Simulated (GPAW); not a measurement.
**Collinear magnetic orders of NaNiO2 with GPAW**

Aim: find out whether NaNiO2 carries moments, and which collinear order costs least.

Program: GPAW 26.7.0. Level of theory: LDA; plane waves with GPAW's PAW setups, scalar-relativistic. Results are calculated unless marked as measured.

**What experiment says.**

“Ordering and Spin Waves in NaNiO2 : A Stacked Quantum Ferromagnet” (2004, arxiv:cond-mat/0409727) reports for NaNiO2, monoclinic Jahn-Teller distorted layered structure, by neutron diffraction (30 g polycrystalline, solid-state synthesis in O2): moment (ordered moment per Ni, approximate) about 1 μB [only stated as consistent with modelling of very weak magnetic Bragg peaks; no refined …].

## Step 1: Starting point

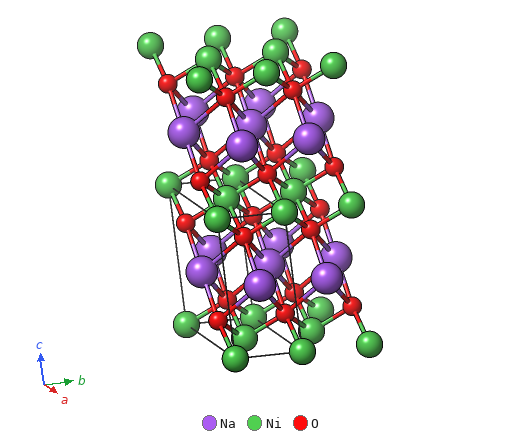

Start, viewed slightly off an axis; sodium purple, nickel green, oxygen red. 1×2×2 cells are drawn. This picture shows the conventional cell, with its axes. Some periodic images of atoms are drawn too.

## Step 2: Run 1 (ferro +)

The parallel start comes first: it fits the smallest cell, keeps the most symmetry and shows whether parallel moments form.

Input file order1.py:

```python
import json
import numpy as np
from ase import Atoms
from ase.parallel import paropen, parprint
from gpaw import GPAW

atoms = Atoms(['Na', 'Ni', 'O', 'O'],
    cell=[[2.665, -1.43, 0.0],
         [2.665, 1.43, 0.0],
         [-1.95765926, 0.0, 5.23599754]],
    scaled_positions=[[0.5, 0.5, 0.5],
         [0.0, 0.0, 0.0],
         [0.278, 0.278, 0.795],
         [0.722, 0.722, 0.205]],
    pbc=True,
    magmoms=[0.0, 2.0, 0.0, 0.0])
atoms.calc = GPAW(mode={'name': 'pw', 'ecut': 700},
    xc='LDA',
    kpts={'size': (8, 8, 4), 'gamma': True},
    occupations={'name': 'fermi-dirac', 'width': 0.02},
    convergence={'density': 1e-05, 'energy': 1e-05},
    maxiter=200,
    symmetry={'tolerance': 1e-4},
    txt='order1.txt')
e = atoms.get_potential_energy(force_consistent=True)
res = {'free_energy': e, 'energy_sigma0': atoms.get_potential_energy(), 'fermi_energy': atoms.calc.get_fermi_level()}
res['moments'] = atoms.get_magnetic_moments().tolist()
res['total'] = atoms.get_magnetic_moment()
parprint('site moments (muB):', np.round(res['moments'], 3))
parprint(f"total moment: {res['total']:.3f} muB")
parprint(f'free energy: {e:.6f} eV')
atoms.calc.write('order1.gpw')
with paropen('results.json', 'w') as f:
    json.dump(res, f)
```

Started as:

```bash
> OMP_NUM_THREADS=1 mpirun -n 8 gpaw python order1.py > order1.log
```

Log:

```text
site moments (muB): [0.009 0.705 0.095 0.095]
total moment: 1.000 muB
free energy: -26.244630 eV

--- order1.txt ---
Input parameters:
  mode=PW(ecut=700),
  convergence={'density': 1e-05, 'energy': 1e-05},
  kpts=MonkhorstPack(size=(8, 8, 4), gamma=True),
  maxiter=200,
  occupations=Occupations(name='fermi-dirac', width=0.02),
  symmetry=Symmetry(tolerance=0.0001),
  xc=XC(name='LDA')

Diagonalizing LCAO Hamiltonian
Converting LCAO to pw mode

       O

           Na

               O

       Ni

Atoms  # Å, Bohr magnetons
|   | symbol |         x |         y |        z |    initial magnetic moments |
|---|--------|-----------|-----------|----------|-----------------------------|
| 0 |     Na |  1.686170 |  0.000000 | 2.617999 | ( 0.0000,  0.0000,  0.0000) |
| 1 |     Ni |  0.000000 |  0.000000 | 0.000000 | ( 0.0000,  0.0000,  2.0000) |
| 2 |      O | -0.074599 |  0.000000 | 4.162618 | ( 0.0000,  0.0000,  0.0000) |
| 3 |      O |  3.446940 | -0.000000 | 1.073379 | ( 0.0000,  0.0000,  0.0000) |

Unit cell  # Å
| periodic |         x |         y |        z |  lengths |     angles |
|----------|-----------|-----------|----------|----------|------------|
|      yes |  2.665000 | -1.430000 | 0.000000 | 3.024421 | 107.974207 |
|      yes |  2.665000 |  1.430000 | 0.000000 | 3.024421 | 107.974207 |
|      yes | -1.957659 |  0.000000 | 5.235998 | 5.590000 |  56.434712 |

Number of symmetries: 4

BZ-sampling:
  Number of BZ points: 256
  Number of IBZ points: 78

  Monkhorst-Pack size: [8, 8, 4]
  Monkhorst-Pack shift: [0.0625, 0.0625, 0.125]

K-points  # in reciprocal-cell coordinates
|     |                                coordinates |     weight |
|-----|--------------------------------------------|------------|
|   0 | (  0.00000000,   0.00000000,   0.00000000) | 0.00390625 |
|   1 | (  0.00000000,   0.00000000,   0.25000000) | 0.00781250 |
|   2 | (  0.00000000,   0.00000000,   0.50000000) | 0.00390625 |
|   3 | (  0.12500000,  -0.12500000,   0.00000000) | 0.00781250 |
|   4 | (  0.12500000,  -0.12500000,   0.25000000) | 0.01562500 |
|   5 | (  0.12500000,  -0.12500000,   0.50000000) | 0.00781250 |
|   6 | (  0.12500000,   0.00000000,  -0.25000000) | 0.01562500 |
|   7 | (  0.12500000,   0.00000000,   0.00000000) | 0.01562500 |
|   8 | (  0.12500000,   0.00000000,   0.25000000) | 0.01562500 |
|   9 | (  0.12500000,   0.00000000,   0.50000000) | 0.01562500 |
| ... |                                            |            |
|  77 | (  0.50000000,   0.50000000,   0.50000000) | 0.00390625 |

Plane wave coefficients: 1699
Cutoff: 700.0 eV

Spin-components: 2 (collinear spins)
Bands:           27
Projectors:      21
Spin-degeneracy: 1
Datatype:        complex128

Parallelization:
  kpt:    8
  domain: 1
  band:   1

Density:
  Valence electrons: 35.0
  Components: 2
  Grid points: [20 20 35]
  Charge: 0.0  # |e|

Potential:
  Grid points: [20 20 35]

species:
  Na:
    name:    Sodium
    Z:       11.0
    valence: 7
    core:    4
    charge:  0.0  # [|e|]
    compensation charges:
      type: gauss
      rc: 0.37  # [Å]
      lmax: 2
    cutoffs:
      filter: 2.17  # [Å]
      core: 2.59  # [Å]
    projectors
    | kind |    occ | energy [eV] | rcut [Å] |
    |------|--------|-------------|----------|
    |   3s |  1.000 |      -2.819 |    1.201 |
    |   2p |  6.000 |     -28.826 |    1.217 |
    |   3p |  0.000 |      -0.774 |    1.217 |
    |    s |        |      24.392 |    1.201 |
    |    d |        |       0.000 |    1.238 |

    Using partial waves for Na as LCAO basis

  Ni:
    name:    Nickel
    Z:       28.0
    valence: 16
    core:    12
    charge:  0.0  # [|e|]
    compensation charges:
      type: gauss
      rc: 0.36  # [Å]
      lmax: 2
    cutoffs:
      filter: 2.14  # [Å]
      core: 1.98  # [Å]
    projectors
    | kind |    occ | energy [eV] | rcut [Å] |
    |------|--------|-------------|----------|
    |   4s |  2.000 |      -5.858 |    1.164 |
    |   3p |  6.000 |     -71.266 |    1.207 |
    |   4p |  0.000 |      -1.338 |    1.207 |
    |   3d |  8.000 |      -9.141 |    1.138 |
    |    s |        |      21.353 |    1.164 |
    |    d |        |      18.071 |    1.138 |

    Using partial waves for Ni as LCAO basis

  O:
    name:    Oxygen
    Z:       8.0
    valence: 6
    core:    2
    charge:  0.0  # [|e|]
    compensation charges:
      type: gauss
      rc: 0.21  # [Å]
      lmax: 2
    cutoffs:
      filter: 1.17  # [Å]
      core: 0.83  # [Å]
    projectors
    | kind |    occ | energy [eV] | rcut [Å] |
    |------|--------|-------------|----------|
    |   2s |  2.000 |     -23.752 |    0.688 |
    |   2p |  4.000 |      -9.195 |    0.598 |
    |    s |        |       3.459 |    0.688 |
    |    p |        |      18.016 |    0.598 |
    |    d |        |       0.000 |    0.619 |

    Using partial waves for O as LCAO basis

Reference energy: -49755.120551  # eV

eigensolver:
  PPCG
  Converge bands: occupied
  niter=2

density mixing:
  MSR1-Mixer
  Pratt-step length: 0.05
  Maximum mixing coefficient: 0.75
  Old densities: 10
  SVD Regularization: 0.005
  Good broyden scale: 1.0
  Trust region scale: 1.0
  Backstep threshold: 4.0
  History deletion threshold: 6.0
  Fourier metric: weight=20.0, sigma=0.015

occupation numbers:
  Fermi-Dirac:
    width: 0.0200  # eV

poisson solver:
  ecut: 5600.0  # eV

xc functional:
  name: None

convergence criteria:
- Maximum integral of absolute [dens]ity change: 1e-05 electrons / valence electron
- Maximum [total energy] change in last 3 cyles: 1e-05 eV / valence electron
- Maximum integral of absolute [eigenst]ate change: 4e-08 eV^2 / valence electron
maximum number of iterations: 200

SCF iterations
|iter     |      energy | eigst |  dens |  magmom |
|---------|-------------|-------|-------|---------|
|iter:   1|       0s |  -27.571526 | +0.22 |       |  +2.0028|
|iter:   2|       2s |  -26.890347 | -1.73 | -0.97 |  +1.9752|
|iter:   3|       4s |  -26.205984 | -1.80 | -1.02 |  +1.4197|
|iter:   4|       5s |  -26.230502 | -2.59 | -1.37 |  +1.1223|
|iter:   5|       7s |  -26.237365 | -3.31 | -1.65 |  +1.0997|
|iter:   6|       8s |  -26.242421 | -4.03 | -2.03 |  +1.0304|
|iter:   7|      10s |  -26.243733 | -4.81 | -2.49 |  +1.0082|
|iter:   8|      12s |  -26.243940 | -5.47 | -2.89 |  +0.9991|
|iter:   9|      13s |  -26.243954c| -7.05 | -3.56 |  +0.9991|
|iter:  10|      15s |  -26.243955c| -7.80c| -4.08 |  +0.9996|
|iter:  11|      16s |  -26.243955c| -7.62c| -4.73 |  +0.9998|
|iter:  12|      17s |  -26.243955c| -8.34c| -5.15c|  +0.9999|

Converged in 12 steps
Energy contributions relative to reference atoms: (reference = -49755.120551)

Energy contributions:
  Kinetic:          21.004084
  Coulomb:         -19.840367
  Zero:              0.333044
  External:          0.000000
  Xc:              -27.740042
  Entropy:          -0.001350
  Spinorbit:         0.000000
  ----------------------------
  Free energy:     -26.244630
  Extrapolated:    -26.243955

dipole moment: (-6.987395, -0.000000, -10.848839)  # |e|*Ang

Total magnetic moment: (0.000000, 0.000000, 0.999940)

Local magnetic moments
|        x |        y |        z |
|----------|----------|----------|
| 0.000000 | 0.000000 | 0.008665 |  # Na   0
| 0.000000 | 0.000000 | 0.704971 |  # Ni   1
| 0.000000 | 0.000000 | 0.094929 |  # O    2
| 0.000000 | 0.000000 | 0.094929 |  # O    3

Fermi level: 4.715
Eigenvalues  # (at kpt = [0.000, 0.000, 0.000])
| band index |      eig [eV] | occ [0-1] |      eig [eV] | occ [0-1] |
|------------|---------------|-----------|---------------|-----------|
|          0 |       -59.795 |     1.000 |       -59.098 |     1.000 |
|        ... |               |           |               |           |
|          9 |        -0.572 |     1.000 |        -0.170 |     1.000 |
|         10 |        -0.303 |     1.000 |         0.272 |     1.000 |
|         11 |         2.261 |     1.000 |         2.535 |     1.000 |
|         12 |         2.357 |     1.000 |         2.726 |     1.000 |
|         13 |         2.550 |     1.000 |         2.938 |     1.000 |
|         14 |         2.551 |     1.000 |         3.002 |     1.000 |
|         15 |         2.670 |     1.000 |         3.063 |     1.000 |
|         16 |         3.176 |     1.000 |         3.702 |     1.000 |
|         17 |         4.848 |     0.001 |         5.665 |     0.000 |
|         18 |         5.444 |     0.000 |         5.941 |     0.000 |
|         19 |         8.144 |     0.000 |         8.291 |     0.000 |
|         20 |        11.911 |     0.000 |        11.999 |     0.000 |
|         21 |        13.995 |     0.000 |        14.196 |     0.000 |
|         22 |        19.608 |     0.000 |        19.729 |     0.000 |
|         23 |        21.373 |     0.000 |        21.454 |     0.000 |
|         24 |        21.842 |     0.000 |        21.930 |     0.000 |
|        ... |               |           |               |           |
|         26 |        23.058 |     0.000 |        22.427 |     0.000 |

No gap
No difference between direct/indirect transitions
```

Run time: 23 s. Hardware: 8 MPI ranks of Arm Neoverse V1, shared host; peak memory 1.6 GiB.

Spin moment in the augmentation sphere by atom:

| atom | spin moment in the augmentation sphere (μB) |
| --- | --- |
| Na1 | 0.009 |
| Ni2 | 0.705 |
| O3 | 0.095 |
| O4 | 0.095 |

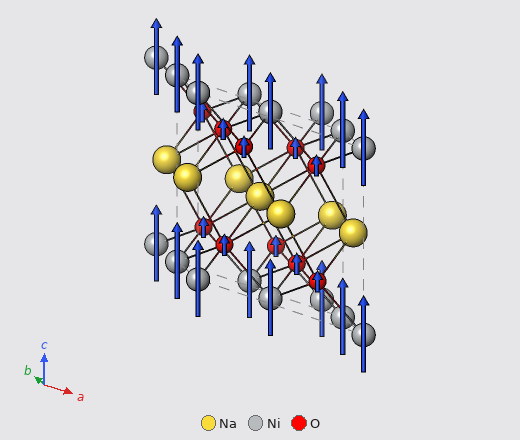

Spin moment in the augmentation sphere as arrows, the longest 0.705 μB. Up and down stand for the sign. Arrows give size and sign along the axis of quantisation, drawn up and down the page. Each arrow also spans its atom, so small moments look longer than they are. 1×2×1 conventional cells are drawn. Some periodic images of atoms are drawn too.

Numbers from this step:

* magnetization: 0.9999 μB
* final state: ferromagnetic

After 12 cycles the largest moment stands at 0.705 μB.

[end of part 1 of 2]

[Logs and program files are shortened in this print: banners, set-up blocks, solver, clock and traceback lines can be left out without a mark of their own.]

[Logs are printed without paths, hosts, clocks, repeated set-up lines and the standing remarks that a program may print on its own settings, such as how far it seeks lower states.]

[Hosts, paths, dates, database ids (printed as entryN), source tags and the programs' standing remarks are cut or masked in the printed files.]

[Where a cell is said to come from a database of computed structures, the database is the Materials Project.]
